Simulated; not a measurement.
Geometry relaxation, with input and output: CO2 (part 1 of 2)

CO2 (12 atoms in the cell), computed with DFT, PBE, plane-wave PAW, default files, scalar-relativistic, no spin polarisation.

The structure derives from an entry of the Crystallography Open Database. It belongs to a series of runs on one base structure; here: ions relaxed at fixed cell. Figures and captions count atoms from 1; the log counts them from 0 in places.

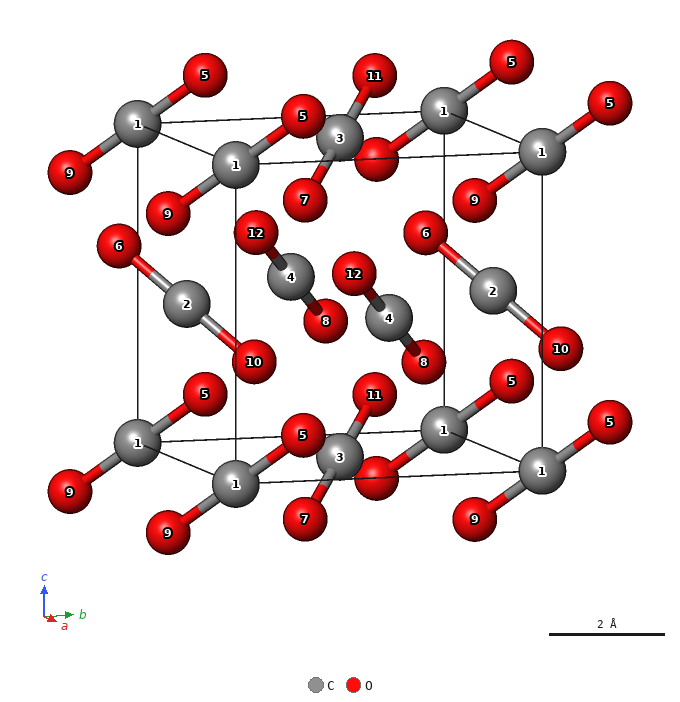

**Figure 1.** The structure as given in the input (ball-and-stick view of the cell of the calculation, seen slightly off an axis; atoms are numbered from 1 in the order of the input). Near neighbours in the crystal (not all of them lie inside the picture): C has 2 O at 1.63 Å; O has 1 C at 1.63 Å.

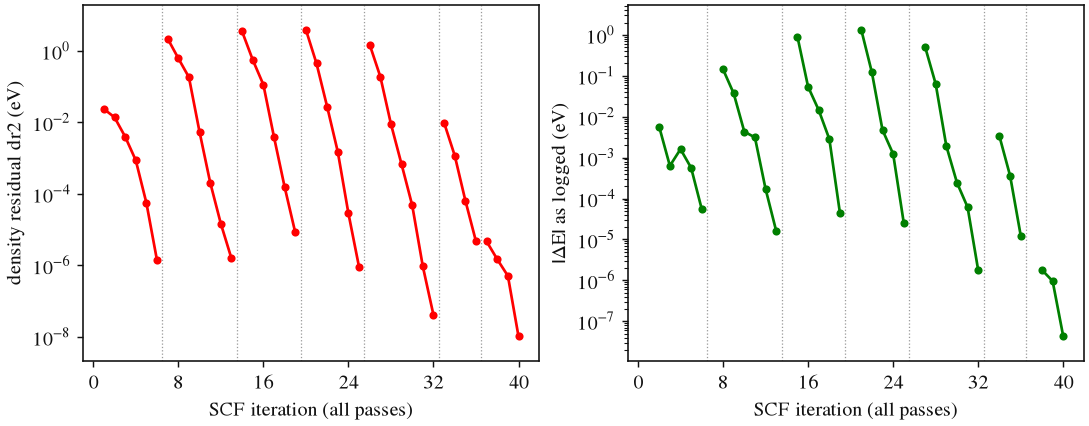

**Figure 2.** Convergence of the self-consistent field: density residual dr2 and size of the energy change against the SCF iteration. The dotted lines part the SCF passes of the relaxation: geometry steps, rejected trials and re-solves on a re-selected basis. The 7 passes take 4 to 7 iterations each, 40 in all.

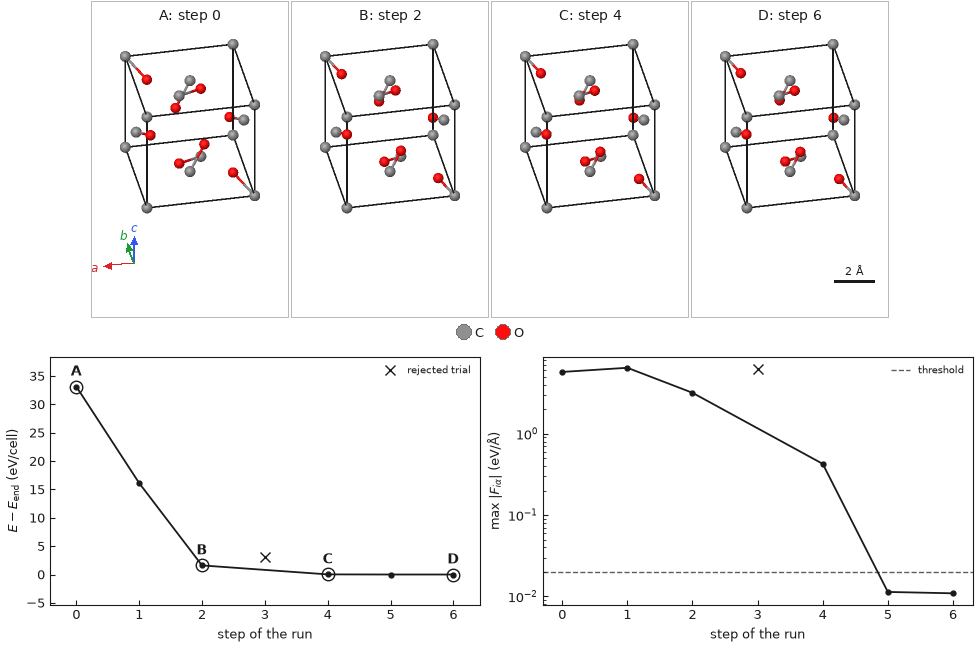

**Figure 3.** Frames of the relaxation (ball-and-stick view of the cell of the calculation, seen at an oblique angle) above the curves, on which the letters mark them (the first geometry is step 0 here and step 1 in the log).

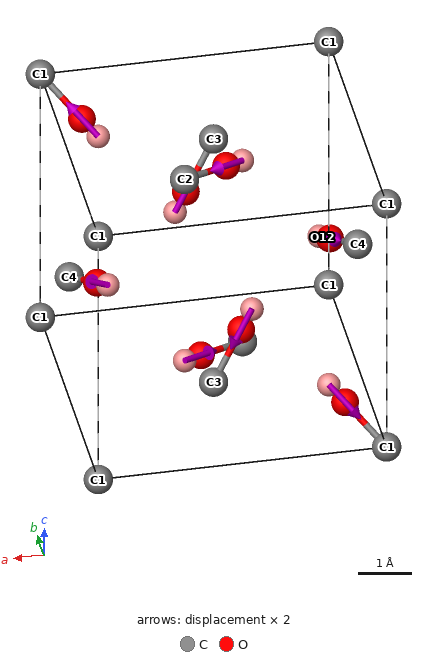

**Figure 4.** Start (faint) and end (solid) with the displacements as pink arrows, magnified 2 times (ball-and-stick view of the cell of the calculation, seen at an oblique angle). After 6 geometry steps the energy has fallen by 33.138 eV per cell of the calculation. Largest force component: 5.8 eV/Å at the start, 0.011 eV/Å at the end. The line search rejected the trial step at point 3 (counted from 0) and went back. The largest moves, 0.46 Å, are those of 8 atoms (O5, O6, O7, O8 and others). C stays in place. The lattice vectors keep their values. Among the contacts that change: C1–O5 1.626 → 1.168 Å. The space group stays Pa-3 (No. 205). (Atoms are counted from 1 in the order of the input.)

The input and output of the run follow.

The input:
```yaml
crystal:
  lattice:
    - [5.62, 0.0, 0.0]
    - [0.0, 5.62, 0.0]
    - [0.0, 0.0, 5.62]
  atoms:
    - { symbol: C, position: [0.0, 0.0, 0.0] }
    - { symbol: C, position: [0.5, 0.0, 0.5] }
    - { symbol: C, position: [0.5, 0.5, 0.0] }
    - { symbol: C, position: [0.0, 0.5, 0.5] }
    - { symbol: O, position: [0.167, 0.167, 0.167] }
    - { symbol: O, position: [0.333, 0.833, 0.667] }
    - { symbol: O, position: [0.667, 0.333, 0.833] }
    - { symbol: O, position: [0.833, 0.667, 0.333] }
    - { symbol: O, position: [0.833, 0.833, 0.833] }
    - { symbol: O, position: [0.667, 0.167, 0.333] }
    - { symbol: O, position: [0.333, 0.667, 0.167] }
    - { symbol: O, position: [0.167, 0.333, 0.667] }
kpoints:
  mp_grid: { grid: [4, 4, 4] }
scf:
  occupations: { method: fermi_dirac, width: 0.02 }
hamiltonian:
  xc: pbe
  pseudopotentials: { kind: paw }
output:
  forces: true
  stress: true
  populations: true
  efg: { quadrupole_moments_barn: { O: -0.02558 }, contact_densities: true }
relax:
  f_tol: 0.02
  max_steps: 60
```

Launch command:
```bash
dft run input.yaml --threads 1 --pin off --max-ram 2560MiB --backend cpu --events-out ev --progress --plain --runs-dir out
```

The program's output:
```
Warning: output.stress: scf.convergence.dr2_threshold = 1e-7 eV (the SCF's general default) is looser than the 1.2e-9 eV advised for a printed stress (1e-10 eV for each atom of the cell: 12). What an SCF threshold leaves in a stress goes as its square root, and in the free energy as the threshold itself, and one threshold admits the most on a small cell: of the crystals measured, under no hybrid functional and no lock of the moments, on runs that ended without the residual-converged pass, on stresses that held no estimate of that error, the worst erred by over 100 MPa in a component at 1e-7 eV an atom and by under 5 at 1e-10. Every solve of this run answers to scf.convergence.dr2_threshold, and the tensor of one is reported: a single SCF on the reported geometry and on this run's grids (its basis.xc_grid and basis.ecutrho_ratio typed), with scf.convergence.dr2_threshold at 1.2e-9 eV or tighter, prints it and tightens no other solve. Else set scf.convergence.dr2_threshold to 1.2e-9 eV or tighter. The threshold is an SCF's pass mark: one that does not reach it within its budget of iterations ends unconverged, or closes short of it on a stop that the run arms, and scf.convergence.dr2_threshold's page says what that costs each kind of run
Engine: dft, aarch64-unknown-linux-gnu
Pseudopotentials: kind: paw
Pseudopotential: C, paw, valence charge 4, recommended cutoff 420 eV (normal), C.paw
Pseudopotential: O, paw, valence charge 6, recommended cutoff 420 eV (normal), O.paw
Functional definition: PBE
  parameter kappa = 0.804
  parameter beta = 0.06672455060314922
  exchange = pbe_x(kappa = kappa, mu = beta*pi^2/3)
  correlation = pbe_c(beta = beta)
Crystal: 12 atoms, lattice volume = 177.504 Å³
Basis set: ecut = 420 eV, 3431 PW (Γ), exchange–correlation on 80×80×80 points (8 copies of the dense FFT grid, shifted against one another)
Bands: 44, of which v1, the nominal top of the filled ones, is band 32 counted from 1 (31 counted from 0)
Symmetry: 24 space group operations
Space group: Pa-3 (ITA 205), of the structure as read, at distance tolerance 5.6e-5 Å
k-points: 11 of 64
Non-local potential: C, projectors of the file, l = 0: 2, l = 1: 2, l = 2: 1
Non-local potential: O, projectors of the file, l = 0: 2, l = 1: 2, l = 2: 1
PAW form: soft (Blöchl's): semilocal exchange-correlation on the pseudo side does not see the compensation charge
PAW one-centre angular grid: C, 110 points (default); XC on 64 Gauss nodes
PAW one-centre angular grid: O, 110 points (default); XC on 64 Gauss nodes
Initial density: superposition of atomic densities (neutral atoms: chi_scale 0, normalization atom), corrected by the library's trained network
Initial wavefunctions: pseudopotential atomic-orbital guess
Functional: x = pbe(κ = 0.804, μ = 0.2195149727645171), c = pbe(β = 0.06672455060314922)
SCF iter   1: F=—  HF=-5506.444304 eV  |F-HF|=—  |Δ(HF+E_count)|=         —  Δρ=4.71e-3  dr2=2.37e-2  ethr=1.77e-3  ⟨swp⟩=5.7  Hψ=1801  notcnv=0
preconditioner: auto → Resta (q_TF=auto, 2.302 Å⁻¹)  ε∞=7.0  [insulator: Δε(μ)=1.258 eV  Ē_g=9.091 eV  σ=0.020 eV  W_gap=1.00  n_scr=32 (ndim 8)  ℏωp=22.3 eV  f_vac=0.062  D(μ)=0.00/eV (n_scr^D=0)  ε∞_Penn≈7.0]
SCF iter   2: F=—  HF=-5506.449910 eV  |F-HF|=—  |Δ(HF+E_count)|=   5.61e-3  Δρ=3.47e-3  dr2=1.39e-2  ethr=3.70e-5  ⟨swp⟩=3.0  Hψ=985  notcnv=0  defer=69
SCF iter   3: F=—  HF=-5506.450541 eV  |F-HF|=—  |Δ(HF+E_count)|=   6.30e-4  Δρ=1.68e-3  dr2=3.99e-3  ethr=2.17e-5  ⟨swp⟩=2.0  Hψ=706  notcnv=0  defer=69
SCF iter   4: F=—  HF=-5506.452146 eV  |F-HF|=—  |Δ(HF+E_count)|=   1.61e-3  Δρ=7.47e-4  dr2=8.72e-4  ethr=6.23e-6  ⟨swp⟩=1.3  Hψ=463  notcnv=0  defer=69
SCF iter   5: F=—  HF=-5506.452708 eV  |F-HF|=—  |Δ(HF+E_count)|=   5.62e-4  Δρ=1.72e-4  dr2=5.58e-5  ethr=1.36e-6  ⟨swp⟩=3.0  Hψ=795  notcnv=0  defer=69
SCF iter   6: F=-5506.452766 eV  HF=-5506.452763 eV  |F-HF|=2.77e-6  |Δ(HF+E_count)|=   5.48e-5  Δρ=2.34e-5  dr2=1.38e-6  ethr=1.56e-8  ⟨swp⟩=2.4  Hψ=1663  notcnv=0
SCF 1 converged in 6 iterations: F = -5506.452766 eV  dr2 = 1.38e-6
  greatest PAW one-centre occupation: 0.885 electrons in one spin orbital (limit 2), on the O atom at site 11 (counted from 0), in its partial waves of l = 0
relax step   1: F+E_penalty+E_count = -5506.45276590 eV  Δ(F+E_penalty+E_count) = +0.000e0 eV  max|allowed force component| = 5.756e0 eV/Å  Δτ_max = 0.0000 Å  (6 SCF iters, dr2 threshold 1.00e-5 eV, accepted)
Initial density: handed on by an earlier stage of this run
Initial wavefunctions: those handed on with the density
SCF iter   1: F=—  HF=-5523.565479 eV  |F-HF|=—  |Δ(HF+E_count)|=         —  Δρ=7.06e-2  dr2=2.20e0  ethr=3.10e-3  ⟨swp⟩=5.0  Hψ=1474  notcnv=0
preconditioner: auto → Resta (q_TF=auto, 2.302 Å⁻¹)  ε∞=4.9  [insulator: Δε(μ)=3.744 eV  Ē_g=11.322 eV  σ=0.020 eV  W_gap=1.00  n_scr=32 (ndim 8)  ℏωp=22.3 eV  f_vac=0.088  D(μ)=0.00/eV (n_scr^D=0)  ε∞_Penn≈4.9]
SCF iter   2: F=—  HF=-5523.421194 eV  |F-HF|=—  |Δ(HF+E_count)|=   1.44e-1  Δρ=3.14e-2  dr2=6.22e-1  ethr=3.10e-3  ⟨swp⟩=3.0  Hψ=937  notcnv=0  defer=64
SCF iter   3: F=—  HF=-5523.458346 eV  |F-HF|=—  |Δ(HF+E_count)|=   3.72e-2  Δρ=1.68e-2  dr2=1.83e-1  ethr=9.71e-4  ⟨swp⟩=2.0  Hψ=752  notcnv=0  defer=64
SCF iter   4: F=—  HF=-5523.462666 eV  |F-HF|=—  |Δ(HF+E_count)|=   4.32e-3  Δρ=3.13e-3  dr2=5.38e-3  ethr=2.85e-4  ⟨swp⟩=2.7  Hψ=800  notcnv=0  defer=64
SCF iter   5: F=—  HF=-5523.465771 eV  |F-HF|=—  |Δ(HF+E_count)|=   3.11e-3  Δρ=3.42e-4  dr2=2.08e-4  ethr=8.41e-6  ⟨swp⟩=2.4  Hψ=808  notcnv=0  defer=64
SCF iter   6: F=—  HF=-5523.465943 eV  |F-HF|=—  |Δ(HF+E_count)|=   1.72e-4  Δρ=9.89e-5  dr2=1.47e-5  ethr=3.25e-7  ⟨swp⟩=2.0  Hψ=692  notcnv=0  defer=64
SCF iter   7: F=-5523.465961 eV  HF=-5523.465959 eV  |F-HF|=1.44e-6  |Δ(HF+E_count)|=   1.61e-5  Δρ=3.20e-5  dr2=1.57e-6  ethr=2.29e-8  ⟨swp⟩=3.0  Hψ=1190  notcnv=0
SCF 2 converged in 7 iterations: F = -5523.465961 eV  dr2 = 1.57e-6
  greatest PAW one-centre occupation: 0.880 electrons in one spin orbital (limit 2), on the O atom at site 10 (counted from 0), in its partial waves of l = 0
relax step   2: F+E_penalty+E_count = -5523.46596058 eV  Δ(F+E_penalty+E_count) = -1.701e1 eV  max|allowed force component| = 6.477e0 eV/Å  Δτ_max = 0.1950 Å  (7 SCF iters, dr2 threshold 1.00e-4 eV, accepted)
SCF iter   1: F=—  HF=-5538.952015 eV  |F-HF|=—  |Δ(HF+E_count)|=         —  Δρ=6.68e-2  dr2=3.50e0  ethr=3.10e-3  ⟨swp⟩=5.0  Hψ=1669  notcnv=0  defer=40
preconditioner: auto → Resta (q_TF=auto, 2.302 Å⁻¹)  ε∞=3.3  [insulator: Δε(μ)=6.578 eV  Ē_g=14.746 eV  σ=0.020 eV  W_gap=1.00  n_scr=32 (ndim 8)  ℏωp=22.3 eV  f_vac=0.118  D(μ)=0.00/eV (n_scr^D=0)  ε∞_Penn≈3.3]
SCF iter   2: F=—  HF=-5538.052847 eV  |F-HF|=—  |Δ(HF+E_count)|=   8.99e-1  Δρ=2.51e-2  dr2=5.63e-1  ethr=3.10e-3  ⟨swp⟩=2.0  Hψ=928  notcnv=0  defer=40
SCF iter   3: F=—  HF=-5537.998916 eV  |F-HF|=—  |Δ(HF+E_count)|=   5.39e-2  Δρ=1.08e-2  dr2=1.14e-1  ethr=8.80e-4  ⟨swp⟩=2.2  Hψ=848  notcnv=0  defer=40
SCF iter   4: F=—  HF=-5537.984463 eV  |F-HF|=—  |Δ(HF+E_count)|=   1.45e-2  Δρ=2.92e-3  dr2=3.92e-3  ethr=1.78e-4  ⟨swp⟩=2.1  Hψ=882  notcnv=0  defer=40
SCF iter   5: F=—  HF=-5537.987295 eV  |F-HF|=—  |Δ(HF+E_count)|=   2.83e-3  Δρ=2.66e-4  dr2=1.57e-4  ethr=6.13e-6  ⟨swp⟩=2.7  Hψ=848  notcnv=0  defer=40
SCF iter   6: F=-5537.987351 eV  HF=-5537.987338 eV  |F-HF|=1.24e-5  |Δ(HF+E_count)|=   4.34e-5  Δρ=7.10e-5  dr2=8.34e-6  ethr=1.56e-7  ⟨swp⟩=2.9  Hψ=1797  notcnv=0
SCF 3 converged in 6 iterations: F = -5537.987351 eV  dr2 = 8.34e-6
  greatest PAW one-centre occupation: 0.880 electrons in one spin orbital (limit 2), on the O atom at site 11 (counted from 0), in its partial waves of l = 0
relax step   3: F+E_penalty+E_count = -5537.98735064 eV  Δ(F+E_penalty+E_count) = -1.452e1 eV  max|allowed force component| = 3.191e0 eV/Å  Δτ_max = 0.1950 Å  (6 SCF iters, dr2 threshold 1.00e-4 eV, accepted)
SCF iter   1: F=—  HF=-5537.974718 eV  |F-HF|=—  |Δ(HF+E_count)|=         —  Δρ=5.75e-2  dr2=3.92e0  ethr=3.10e-3  ⟨swp⟩=5.7  Hψ=1820  notcnv=0  defer=26
preconditioner: auto → Resta (q_TF=auto, 2.302 Å⁻¹)  ε∞=2.6  [insulator: Δε(μ)=8.104 eV  Ē_g=17.834 eV  σ=0.020 eV  W_gap=1.00  n_scr=32 (ndim 8)  ℏωp=22.3 eV  f_vac=0.181  D(μ)=0.00/eV (n_scr^D=0)  ε∞_Penn≈2.6]
SCF iter   2: F=—  HF=-5536.631184 eV  |F-HF|=—  |Δ(HF+E_count)|=    1.34e0  Δρ=1.88e-2  dr2=4.45e-1  ethr=3.10e-3  ⟨swp⟩=3.0  Hψ=967  notcnv=0  defer=69
SCF iter   3: F=—  HF=-5536.510448 eV  |F-HF|=—  |Δ(HF+E_count)|=   1.21e-1  Δρ=4.88e-3  dr2=2.75e-2  ethr=6.96e-4  ⟨swp⟩=3.0  Hψ=883  notcnv=0  defer=69
SCF iter   4: F=—  HF=-5536.505733 eV  |F-HF|=—  |Δ(HF+E_count)|=   4.71e-3  Δρ=1.73e-3  dr2=1.51e-3  ethr=4.30e-5  ⟨swp⟩=2.5  Hψ=883  notcnv=0  defer=69
SCF iter   5: F=—  HF=-5536.506960 eV  |F-HF|=—  |Δ(HF+E_count)|=   1.23e-3  Δρ=1.53e-4  dr2=2.86e-5  ethr=2.35e-6  ⟨swp⟩=2.8  Hψ=767  notcnv=0  defer=69
SCF iter   6: F=-5536.506987 eV  HF=-5536.506985 eV  |F-HF|=1.56e-6  |Δ(HF+E_count)|=   2.52e-5  Δρ=2.26e-5  dr2=9.05e-7  ethr=4.47e-8  ⟨swp⟩=4.0  Hψ=1494  notcnv=0
SCF 4 converged in 6 iterations: F = -5536.506987 eV  dr2 = 9.05e-7
  greatest PAW one-centre occupation: 0.892 electrons in one spin orbital (limit 2), on the O atom at site 11 (counted from 0), in its partial waves of l = 0
relax step   4: F+E_penalty+E_count = -5536.50698655 eV  Δ(F+E_penalty+E_count) = +1.480e0 eV  max|allowed force component| = 6.180e0 eV/Å  Δτ_max = 0.1460 Å  (6 SCF iters, dr2 threshold 1.00e-4 eV, rejected (line search))
iter 1 solved again at ethr=2.36e-3 eV; its pass at ethr=3.10e-3 eV (dr2=1.51e0 eV) is discarded
SCF iter   1: F=—  HF=-5540.149132 eV  |F-HF|=—  |Δ(HF+E_count)|=         —  Δρ=3.36e-2  dr2=1.50e0  ethr=2.36e-3  ⟨swp⟩=1.0  Hψ=1945  notcnv=0  defer=40
preconditioner: auto → Resta (q_TF=auto, 2.302 Å⁻¹)  ε∞=3.0  [insulator: Δε(μ)=6.464 eV  Ē_g=15.755 eV  σ=0.020 eV  W_gap=1.00  n_scr=32 (ndim 8)  ℏωp=22.3 eV  f_vac=0.183  D(μ)=0.00/eV (n_scr^D=0)  ε∞_Penn≈3.0]
SCF iter   2: F=—  HF=-5539.634536 eV  |F-HF|=—  |Δ(HF+E_count)|=   5.15e-1  Δρ=1.24e-2  dr2=1.91e-1  ethr=2.34e-3  ⟨swp⟩=2.7  Hψ=843  notcnv=0  defer=46
SCF iter   3: F=—  HF=-5539.571112 eV  |F-HF|=—  |Δ(HF+E_count)|=   6.34e-2  Δρ=2.54e-3  dr2=9.03e-3  ethr=2.98e-4  ⟨swp⟩=2.5  Hψ=858  notcnv=0  defer=64
SCF iter   4: F=—  HF=-5539.569178 eV  |F-HF|=—  |Δ(HF+E_count)|=   1.93e-3  Δρ=1.09e-3  dr2=6.72e-4  ethr=1.41e-5  ⟨swp⟩=2.1  Hψ=792  notcnv=0  defer=64
SCF iter   5: F=—  HF=-5539.569423 eV  |F-HF|=—  |Δ(HF+E_count)|=   2.45e-4  Δρ=2.50e-4  dr2=4.81e-5  ethr=1.05e-6  ⟨swp⟩=2.0  Hψ=600  notcnv=0  defer=64
SCF iter   6: F=—  HF=-5539.569361 eV  |F-HF|=—  |Δ(HF+E_count)|=   6.16e-5  Δρ=2.28e-5  dr2=9.35e-7  ethr=7.52e-8  ⟨swp⟩=2.2  Hψ=761  notcnv=0  defer=64
SCF iter   7: F=-5539.569363 eV  HF=-5539.569363 eV  |F-HF|=1.31e-8  |Δ(HF+E_count)|=   1.76e-6  Δρ=5.54e-6  dr2=4.10e-8  ethr=1.56e-10  ⟨swp⟩=4.9  Hψ=1605  notcnv=0
SCF 5 converged in 7 iterations: F = -5539.569363 eV  dr2 = 4.10e-8
  greatest PAW one-centre occupation: 0.883 electrons in one spin orbital (limit 2), on the O atom at site 11 (counted from 0), in its partial waves of l = 0
relax step   5: F+E_penalty+E_count = -5539.56936302 eV  Δ(F+E_penalty+E_count) = -1.582e0 eV  max|allowed force component| = 4.268e-1 eV/Å  Δτ_max = 0.0598 Å  (7 SCF iters, accepted)
```

The run behind this (12 atoms in its input) took 25 s (wall time) on one thread of Arm Neoverse V2. The host was shared with other jobs. The program was a development build.
